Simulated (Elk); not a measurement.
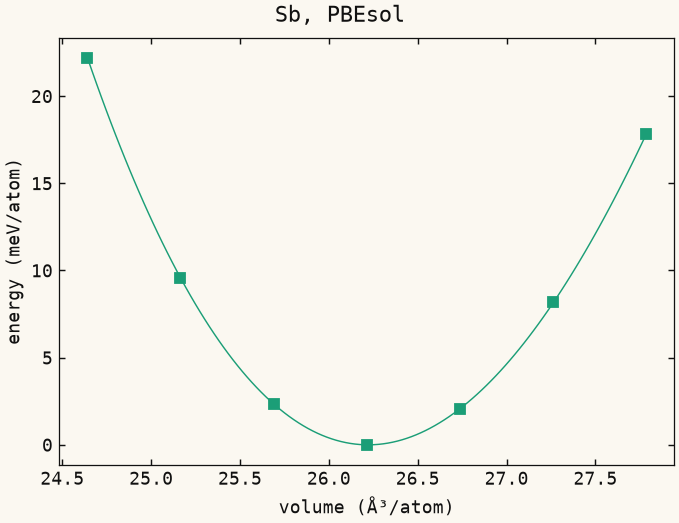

Energy against volume for Sb, space group Im-3m (No. 229).

A third-order Birch–Murnaghan fit gives V0 = 26.22 Å³/atom, B0 = 67.4 GPa and B′ = 4.0. The energy is 22.20 meV/atom at volume 24.64 Å³/atom and 17.82 meV/atom at 27.79 Å³/atom; the lowest computed point is at volume 26.21 Å³/atom (−0.03 meV/atom), and no other minimum shows.

How it was computed, with Elk 11.2.3 (patched build): all-electron LAPW DFT, no spin polarisation; energies at scaled volumes of the given cell, shape and fractions fixed, counted from the fit's minimum, third-order Birch-Murnaghan fit. Level: PBEsol.

k mesh 10×10×10; occupations Fermi–Dirac; smearing width 0.05 eV; potentials APW+lo converged; program settings rgkmax 10.

Cell as given: a = 3.241 Å, b = 3.241 Å, c = 3.241 Å, α = 109.47°, β = 109.47°, γ = 109.47°; 1 atom.

Run time: the PBEsol equation of state behind this took 1.7 min of wall time on 2 threads of Arm Neoverse V1. The command was `OMP_NUM_THREADS=2 elk`. The host was shared with other jobs.
